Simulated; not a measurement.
# How fast a defect catches an electron: V_O(2) in Li₂Si₂O₅

An O vacancy (V_O(2)) in Li₂Si₂O₅ (Ccc2), in a supercell of 72 atoms. It takes up an electron and goes from charge +1 to 0, without light: the energy goes into the lattice (PBEsol curves).

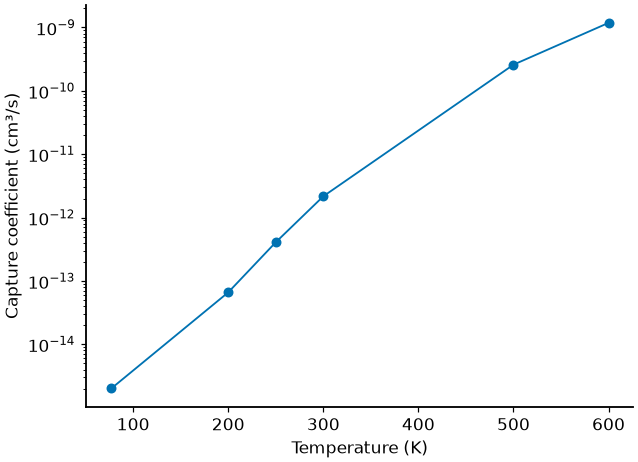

At 300 K the coefficient is 2.2 × 10⁻¹² cm³/s. With 1 × 10¹⁷ such defects per cm³ a free electron would last about 4.6 × 10⁻⁶ s if nothing else caught it; capture with light isn't counted. From 77 to 600 K it changes by a factor of 590000, upwards, as is usual for capture by vibrations. The rate allows for one effective coordinate of the defect and for a long-range polar vibration of the host, which can carry much of it. In PBEsol each capture sets 4.79 eV free, which goes into vibrations; as the gap is too small there, the true figure may well be larger. Such rates depend exponentially on the curves, so errors of a power of ten or more are common, and a semilocal functional misplaces the level.

Unless a measurement is named, the values are calculated.

Wall times in the study that this comes from, which may hold more runs than are used here, all on 4 threads of AMD EPYC 7R32 (Zen 2), shared host:

| run | level | formula | atoms | charge | k-mesh | cutoff | runs | wall time |
| --- | --- | --- | --- | --- | --- | --- | --- | --- |
| DFPT phonons | PBEsol | Li2Si2O5 | 18 | 0 | 5×5×5 | 420 eV | 1 | 8.9 min |
| SCF | PBEsol | Li2Si2O5 | 18 | 0 | 5×5×6 | 420 eV | 1 | 7 s |
| SCF | PBEsol | Li2Si2O5 | 72 | 0 | 1×1×1 | 420 eV | 1 | 2.9 s |
| relaxation of atoms | PBEsol | Li2Si2O5 | 72 | 0 | 1×1×1 | 420 eV | 2 | 15 to 23 s each |
| relaxation of atoms | PBEsol, spin-polarised | Li16Si16O39 | 71 | +1 | 1×1×1 | 420 eV | 1 | 1.7 min |
| relaxation of atoms | PBEsol | Li16Si16O39 | 71 | 0 | 1×1×1 | 420 eV | 1 | 37 s |
| relaxation of atoms | PBEsol | Li2Si2O5 | 18 | 0 | 2×2×1 | 420 eV | 1 | 3.8 s |
| SCF and fields at the nuclei, from a saved state | PBEsol, spin-polarised | Li16Si16O39 | 71 | +1 | 1×1×1 | 420 eV | 1 | 14 s |
| SCF, from a saved state | PBEsol | Li16Si16O39 | 71 | 0 | 1×1×1 | 420 eV to 820 eV | 11 | 3 to 17 s each |
| SCF and bands | PBEsol | Li2Si2O5 | 18 | 0 | 2×2×1 to 5×5×6 | 420 eV | 2 | 40 to 77 s each |
| SCF, from a saved state | PBEsol, spin-polarised | Li16Si16O39 | 71 | +1 | 1×1×1 | 420 eV | 5 | 5.9 to 20 s each |
| SCF | PBEsol | Li16Si16O39 | 71 | 0 | 1×1×1 | 820 eV | 1 | 18 s |
| SCF and states at listed k-points, from a saved state | PBEsol | Li2Si2O5 | 18 | 0 | 5×5×6 | 420 eV | 1 | 8.3 s |
| capture-carriers (post-processing) | PBEsol | Li16Si16O39 | 71 | 0 | – | – | 1 | 0.51 s |

Each time is that of one step. Some steps read the files of earlier runs, which need not all be listed here.
